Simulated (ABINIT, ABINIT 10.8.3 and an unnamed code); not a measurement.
## Do two plane-wave codes agree on SF6 (Im-3m)?

At matched settings, how closely do two programs agree for SF6 (Im-3m)?

Calculated with ABINIT 10.8.3 and the unnamed code; LDA and many-body steps on it, plane waves.

### 1. Set-up

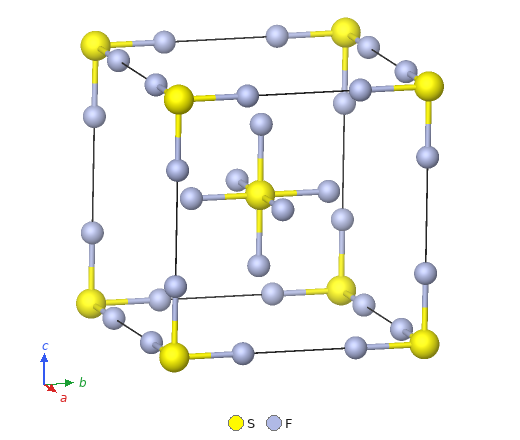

The starting structure, seen slightly off an axis (sulfur yellow, fluorine light blue). This picture shows the conventional cell, with its axes. Some periodic images of atoms are drawn too.

The cell and positions are those that the Materials Project relaxed with its own functionals (PBE, PBE+U or r2SCAN), kept fixed.

### 2. Empty states on the mesh, 2×2×2 mesh, 194 bands

This step: ABINIT 10.8.3; DFT, LDA, plane waves, norm-conserving pseudopotentials.

The sums over transitions need many empty states on a uniform mesh; this step solves for them.

File run.abi:

```
acell 3*1.0 Angstrom
rprim 
  -2.873504736200 2.873504736200 2.873504736200
  2.873504736200 -2.873504736200 2.873504736200
  2.873504736200 2.873504736200 -2.873504736200
ntypat 2
znucl 16 9
natom 7
typat 1 2 2 2 2 2 2
xred 
  0.000000000000 0.000000000000 0.000000000000
  0.725627210000 0.725627210000 0.000000000000
  0.274372790000 0.274372790000 0.000000000000
  0.000000000000 0.274372790000 0.274372790000
  0.000000000000 0.725627210000 0.725627210000
  0.725627210000 0.000000000000 0.725627210000
  0.274372790000 0.000000000000 0.274372790000
pp_dirpath "pseudos"
pseudos "S.upf, F.upf"
ecut 36
ngkpt 2 2 2
nshiftk 1
shiftk 0 0 0
kptopt 1
chksymbreak 0
iscf -2
irdden 1
istwfk *1
nband 194
nbdbuf 16
tolwfr 1e-09
nstep 60
prtvol 0
indata_prefix "in"
outdata_prefix "out"
tmpdata_prefix "tmp"
```

Command:

```bash
OMP_NUM_THREADS=1 mpirun -n 3 abinit run.abi > log
```

Numbers of over 12 decimals in the logs are rounded to 6 here.

The program printed:

```text
.Version 10.8.3 of ABINIT. v10.8.2 released Aug 2026.

 Symmetries : space group Im -3 m (#229); Bravais cI (body-center cubic)
[... echo of the input left out ...]
== DATASET  1 ==================================================================
-   mpi_nproc: 3, omp_nthreads: 1 (-1 if OMP is not activated)

--- !DatasetInfo
iteration_state: {dtset: 1, }
dimensions: {natom: 7, nkpt: 3, mband: 194, nsppol: 1, nspinor: 1, nspden: 1, mpw: 6620, }
cutoff_energies: {ecut:  36.0, pawecutdg:  -1.0, }
[...]
2.82056    2.82056    2.82056    2.82556    2.86753    2.89528    2.89528    2.90502
   2.90502    2.90502    2.94872    2.94873    2.96599    2.96653    2.96654    2.96662
   2.97483    2.97491
 prteigrs : prtvol=0 or 1, do not print more k-points.

== END DATASET(S) ==============================================================
================================================================================

 -outvars: echo values of variables after computation  --------
            nband         194
             nkpt           3
          spgroup         229
 [... the other variables as echoed above ...]

 Calculation completed.
```

The job ended after 94 s (3 MPI ranks of Intel Xeon Platinum 8259CL at 2.50GHz (Skylake/Cascade Lake), shared host; peak memory 0.36 GiB; 4.7 min of CPU time).

This step gave:

```
gap                                                           : 6.132 eV
k of the valence top                                          : 0, 0, 0
k of the conduction bottom                                    : 0, 0, 0
least direct gap                                              : 6.132 eV
k points computed                                             : 3
lowest point of the top converged band, above the valence top : 80.1982 eV
```

On this mesh the gap is 6.132 eV.

The density comes from a self-consistent run that is not shown.

### 3. Screening, 2×2×2 mesh, 86 bands, screening to 114.3 eV

The RPA dielectric matrix is built and inverted for each q.

This step: RPA screening on LDA, plane waves, norm-conserving pseudopotentials.

run.abi, as its differences from that of step 2:

```diff
@@ -25,10 +25,11 @@
 chksymbreak 0
-iscf -2
-irdden 1
 istwfk *1
-nband 194
-nbdbuf 16
-tolwfr 1e-09
-nstep 60
-prtvol 0
+occopt 1
+irdwfk 1
+optdriver 3
+nband 86
+ecuteps 4.2
+inclvkb 2
+awtr 1
+symchi 1
 indata_prefix "in"
@@ -36 +37,2 @@
 tmpdata_prefix "tmp"
+fftgw 31
```

Command:

```bash
OMP_NUM_THREADS=1 mpirun -n 4 abinit run.abi > log
```

The program printed:

```text
.Version 10.8.3 of ABINIT. v10.8.2 released Aug 2026.

 Symmetries : space group Im -3 m (#229); Bravais cI (body-center cubic)
[... echo of the input left out ...]
== DATASET  1 ==================================================================
-   mpi_nproc: 4, omp_nthreads: 1 (-1 if OMP is not activated)

--- !DatasetInfo
iteration_state: {dtset: 1, }
dimensions: {natom: 7, nkpt: 3, mband: 86, nsppol: 1, nspinor: 1, nspden: 1, mpw: 6620, }
cutoff_energies: {ecut:  36.0, pawecutdg:  -1.0, }
electrons: {nelect:   4.80000000E+01, charge:   0.00000000E+00, occopt:   1.00000000E+00, tsmear:   1.00000000E-02, }

 SCREENING: Calculation of the susceptibility and dielectric matrices

 Based on a program developped by R.W. Godby, V. Olevano, G. Onida, and L. Reining.
 Incorporated in ABINIT by V. Olevano, G.-M. Rignanese, and M. Torrent.
.Using double precision arithmetic ; gwpc =  8

[... cell and pseudopotentials left out ...]
--------------------------------------------------------------------------------

 ==== K-mesh for the wavefunctions ====
 Number of points in the irreducible wedge :     3
[... list of points left out ...]
 Together with 48 symmetry operations and time-reversal symmetry
 yields     8 points in the full Brillouin Zone.

 ==== Q-mesh for the screening function ====
 Number of points in the irreducible wedge :     3
[... list of points left out ...]
 Together with 48 symmetry operations and time-reversal symmetry
 yields     8 points in the full Brillouin Zone.

 setmesh: FFT mesh size selected  =    45x   45x   45
          total number of points  =        91125

 vcoul_init : cutoff-mode = AUXILIARY_FUNCTION
 q-points for optical limit:   1
     1)      0.000010    0.000020    0.000030

- screening: taking advantage of time-reversal symmetry
- Maximum band index for partially occupied states nbvw = 24
- Remaining bands to be divided among processors   nbcw = 62
- Number of bands treated by each node ~15

 Number of electrons calculated from density =   48.0000; Expected =   48.0000
 average of density, n =  0.074946
 r_s =    1.4714
 omega_plasma =   26.4077 [eV]

 calculating chi0 at frequencies [eV] :
  1    0.000000E+00    0.000000E+00
  2    0.000000E+00    2.640767E+01

--------------------------------------------------------------------------------
  q-point number  1        q = ( 0.000000, 0.000000, 0.000000) [r.l.u.]
--------------------------------------------------------------------------------
[... chi0 elements left out ...]
 For q-point:  0.000010 0.000020 0.000030
  dielectric constant =   1.7506
  dielectric constant without local fields =   1.9778

  Average fulfillment of the sum rule on Im[epsilon] for q-point    1 :     33.85  [%]
[... wings left out ...]
  q-point number  2        q = ( 0.500000, 0.000000, 0.000000) [r.l.u.]
--------------------------------------------------------------------------------
[... chi0 elements left out ...]
  Average fulfillment of the sum rule on Im[epsilon] for q-point    2 :     40.27  [%]

 [... 1 further q-points ...]
```

Wall time 31 s (4 MPI ranks); peak memory 1.3 GiB.

This step gave:

| Property | Result |
| --- | --- |
| ε∞ with local fields, on this mesh, along the program's q direction | 1.751 |
| the same without local fields | 1.978 |
| plasma frequency | 26.41 eV |
| plane waves in the screening matrix | 249 |

Local fields lower ε∞ by 11 %. On a Γ-centred mesh this coarse the value itself is usually too large, while a short band sum pulls it down.

### 4. ABINIT, norm-conserving, Godby-Needs plasmon pole

The self-energy is evaluated for the states that the input lists, and the levels follow from it, in one-shot runs by the linearised quasiparticle equation.

This step: G0W0 on LDA, plane waves, norm-conserving pseudopotentials.

run.abi, as its differences from that of step 3:

```diff
@@ -28,8 +28,15 @@
 irdwfk 1
-optdriver 3
+optdriver 4
 nband 86
+gwcalctyp 0
+ecutsigx 36
+symsigma 1
+nkptgw 1
+kptgw 
+  0.0000000000 0.0000000000 0.0000000000
+bdgw 
+  22 26
 ecuteps 4.2
-inclvkb 2
-awtr 1
-symchi 1
+irdscr 1
+ppmodel 1
 indata_prefix "in"
```

The program printed:

```text
.Version 10.8.3 of ABINIT. v10.8.2 released Aug 2026.

 Symmetries : space group Im -3 m (#229); Bravais cI (body-center cubic)
[... echo of the input left out ...]
== DATASET  1 ==================================================================
-   mpi_nproc: 4, omp_nthreads: 1 (-1 if OMP is not activated)

--- !DatasetInfo
iteration_state: {dtset: 1, }
dimensions: {natom: 7, nkpt: 3, mband: 86, nsppol: 1, nspinor: 1, nspden: 1, mpw: 6620, }
cutoff_energies: {ecut:  36.0, pawecutdg:  -1.0, }
electrons: {nelect:   4.80000000E+01, charge:   0.00000000E+00, occopt:   1.00000000E+00, tsmear:   1.00000000E-02, }

 SIGMA: Calculation of the GW corrections

 Based on a program developped by R.W. Godby, V. Olevano, G. Onida, and L. Reining.
 Incorporated in ABINIT by V. Olevano, G.-M. Rignanese, and M. Torrent.
.Using double precision arithmetic ; gwpc =  8

[... cell and pseudopotentials left out ...]
--------------------------------------------------------------------------------

 ==== K-mesh for the wavefunctions ====
 Number of points in the irreducible wedge :     3
[... list of points left out ...]
 Together with 48 symmetry operations and time-reversal symmetry
 yields     8 points in the full Brillouin Zone.

 ==== Q-mesh for screening function ====
 Number of points in the irreducible wedge :     3
[... list of points left out ...]
 Together with 48 symmetry operations and time-reversal symmetry
 yields     8 points in the full Brillouin Zone.

 vcoul_init : cutoff-mode = AUXILIARY_FUNCTION
 q-points for optical limit:   1
     1)      0.000010    0.000020    0.000030
 setmesh: FFT mesh size selected  =    45x   45x   45
          total number of points  =        91125

 Number of electrons calculated from density =   48.0000; Expected =   48.0000
 average of density, n =  0.074946
 r_s =    1.4714
 omega_plasma =   26.4077 [eV]

 === KS Band Gaps ===
  >>>> For spin  1
   Minimum direct gap =   6.1318 [eV], located at k-point      :   0.0000  0.0000  0.0000
   Fundamental gap    =   6.1318 [eV], Top of valence bands at :   0.0000  0.0000  0.0000
                                       Bottom of conduction at :   0.0000  0.0000  0.0000
 SIGMA fundamental parameters:
 PLASMON POLE MODEL  1
 number of plane-waves for SigmaX                 6603
 number of plane-waves for SigmaC and W            249
 number of plane-waves for wavefunctions          6603
 number of bands                                    86
 number of independent spin polarizations            1
 number of spinorial components                      1
 number of k-points in IBZ                           3
 number of q-points in IBZ                           3
 number of symmetry operations                      48
 number of k-points in BZ                            8
 number of q-points in BZ                            8
 number of frequencies for dSigma/dE                 9
 frequency step for dSigma/dE [eV]                0.25
 number of omega for Sigma on real axis              0
 max omega for Sigma on real axis  [eV]           0.00
 zcut for avoiding poles [eV]                     0.10

 EPSILON^-1 parameters (SCR file):
 dimension of the eps^-1 matrix on file            249
 dimension of the eps^-1 matrix used               249
 number of plane-waves for wavefunctions          6603
 number of bands                                    86
 number of q-points in IBZ                           3
 number of frequencies                               2
 number of real frequencies                          1
 number of imag frequencies                          1

 matrix elements of self-energy operator (all in [eV])

 Perturbative Calculation

--- !SelfEnergy_ee
iteration_state: {dtset: 1, }
kpoint     : [   0.000,    0.000,    0.000, ]
spin       : 1
KS_gap     :    6.132
QP_gap     :   11.998
Delta_QP_KS:    5.866
data: !SigmaeeData |
     Band     E0 <VxcDFT>   SigX SigC(E0)      Z dSigC/dE  Sig(E)    E-E0       E
       22  -3.665 -23.540 -31.261   4.923   0.839  -0.192 -25.887  -2.347  -6.012
       23  -3.665 -23.540 -31.261   4.923   0.839  -0.192 -25.887  -2.347  -6.012
       24  -3.665 -23.540 -31.261   4.923   0.839  -0.192 -25.887  -2.347  -6.012
       25   2.467 -18.486 -12.553  -1.920   0.877  -0.140 -14.966   3.520   5.986
       26   6.635 -10.216  -5.170  -2.141   0.909  -0.100  -7.576   2.640   9.275

== END DATASET(S) ==============================================================
================================================================================

 -outvars: echo values of variables after computation  --------
           etotal      0.0000000000E+00
            nband          86
             nkpt           3
          spgroup         229
 [... the other variables as echoed above ...]

 Calculation completed.
```

Wall time 7.3 s (4 MPI ranks); peak memory 0.89 GiB.

Numbers from this step:

```
G0W0 gap on the points computed              : 12.00 eV
starting gap on the mesh                     : 6.132 eV
k of the valence top                         : 0, 0, 0
k of the conduction bottom                   : 0, 0, 0
Z at the valence top                         : 0.839
Z at the conduction bottom                   : 0.877
least direct G0W0 gap on the computed points : 12.00 eV
```

The gap on the mesh goes from 6.13 eV to 12.00 eV, a correction of +5.87 eV.

### 5. Screening, 2×2×2 mesh, 86 bands, screening to 114.3 eV

This step: RPA screening on LDA, plane waves, norm-conserving pseudopotentials.

run.abi, as its differences from that of step 4:

```diff
@@ -28,15 +28,14 @@
 irdwfk 1
-optdriver 4
+optdriver 3
 nband 86
-gwcalctyp 0
-ecutsigx 36
-symsigma 1
-nkptgw 1
-kptgw 
-  0.0000000000 0.0000000000 0.0000000000
-bdgw 
-  22 26
 ecuteps 4.2
-irdscr 1
-ppmodel 1
+inclvkb 2
+awtr 1
+symchi 1
+gwcalctyp 2
+nfreqre 16
+freqremax 40 eV
+nfreqim 8
+spmeth 1
+nomegasf 120
 indata_prefix "in"
```

The program printed:

```text
.Version 10.8.3 of ABINIT. v10.8.2 released Aug 2026.

 Symmetries : space group Im -3 m (#229); Bravais cI (body-center cubic)
[... echo of the input left out ...]
== DATASET  1 ==================================================================
-   mpi_nproc: 4, omp_nthreads: 1 (-1 if OMP is not activated)

--- !DatasetInfo
iteration_state: {dtset: 1, }
dimensions: {natom: 7, nkpt: 3, mband: 86, nsppol: 1, nspinor: 1, nspden: 1, mpw: 6620, }
cutoff_energies: {ecut:  36.0, pawecutdg:  -1.0, }
electrons: {nelect:   4.80000000E+01, charge:   0.00000000E+00, occopt:   1.00000000E+00, tsmear:   1.00000000E-02, }

 SCREENING: Calculation of the susceptibility and dielectric matrices

 Based on a program developped by R.W. Godby, V. Olevano, G. Onida, and L. Reining.
 Incorporated in ABINIT by V. Olevano, G.-M. Rignanese, and M. Torrent.
.Using double precision arithmetic ; gwpc =  8

[... cell and pseudopotentials left out ...]
--------------------------------------------------------------------------------

 ==== K-mesh for the wavefunctions ====
 Number of points in the irreducible wedge :     3
[... list of points left out ...]
 Together with 48 symmetry operations and time-reversal symmetry
 yields     8 points in the full Brillouin Zone.

 ==== Q-mesh for the screening function ====
 Number of points in the irreducible wedge :     3
[... list of points left out ...]
 Together with 48 symmetry operations and time-reversal symmetry
 yields     8 points in the full Brillouin Zone.

 setmesh: FFT mesh size selected  =    45x   45x   45
          total number of points  =        91125

 vcoul_init : cutoff-mode = AUXILIARY_FUNCTION
 q-points for optical limit:   1
     1)      0.000010    0.000020    0.000030

- screening: taking advantage of time-reversal symmetry
- Maximum band index for partially occupied states nbvw = 24
- Remaining bands to be divided among processors   nbcw = 62
- Number of bands treated by each node ~15

 Number of electrons calculated from density =   48.0000; Expected =   48.0000
 average of density, n =  0.074946
 r_s =    1.4714
 omega_plasma =   26.4077 [eV]

 calculating chi0 at frequencies [eV] :
  1    0.000000E+00    0.000000E+00
  2    2.666667E+00    0.000000E+00
  3    5.333333E+00    0.000000E+00
[...]
23    0.000000E+00    6.725573E+01
 24    0.000000E+00    9.469680E+01

--------------------------------------------------------------------------------
  q-point number  1        q = ( 0.000000, 0.000000, 0.000000) [r.l.u.]
--------------------------------------------------------------------------------
[... chi0 elements left out ...]
  [... further frequencies ...]

 No. of calculated frequencies >  15, stop printing
 For q-point:  0.000010 0.000020 0.000030
  dielectric constant =   1.7508
  dielectric constant without local fields =   1.9782

  Average fulfillment of the sum rule on Im[epsilon] for q-point    1 :     33.85  [%]
[... wings left out ...]
  q-point number  2        q = ( 0.500000, 0.000000, 0.000000) [r.l.u.]
--------------------------------------------------------------------------------
[... chi0 elements left out ...]
  [... further frequencies ...]

 No. of calculated frequencies >  15, stop printing
  Average fulfillment of the sum rule on Im[epsilon] for q-point    2 :     40.27  [%]

 [... 1 further q-points ...]
```

It took 34 s on 4 MPI ranks; peak memory 1.6 GiB; 2.2 min of CPU time.

Numbers from this step:

```
ε∞ with local fields, on this mesh, along the program's q direction : 1.751
the same without local fields                                       : 1.978
plasma frequency                                                    : 26.41 eV
plane waves in the screening matrix                                 : 249
```

[end of part 1 of 2]

[Paths, hosts, dates, memory and timing lines, banners, echoed tables and standing remarks are left out of the program output.]

[Logs are printed without paths, hosts, clocks, repeated set-up lines and the standing remarks that a program may print on its own settings, such as how far it seeks lower states.]

[Runs of the session that timed out or met a known fault of the program may be left out.]

[Hosts, paths, dates, database ids (printed as entryN), source tags and the programs' standing remarks are cut or masked in the printed files.]

[G0W0 gaps are taken among the corrected bands and points alone; a level outside them can change the order at an edge.]

[Where the unnamed code stands beside ABINIT at settings called matched, ABINIT's density can come from a denser mesh and the files from another edition; pairs whose starting gaps differed by over 0.03 eV were left out, so agreement reads better than it is.]
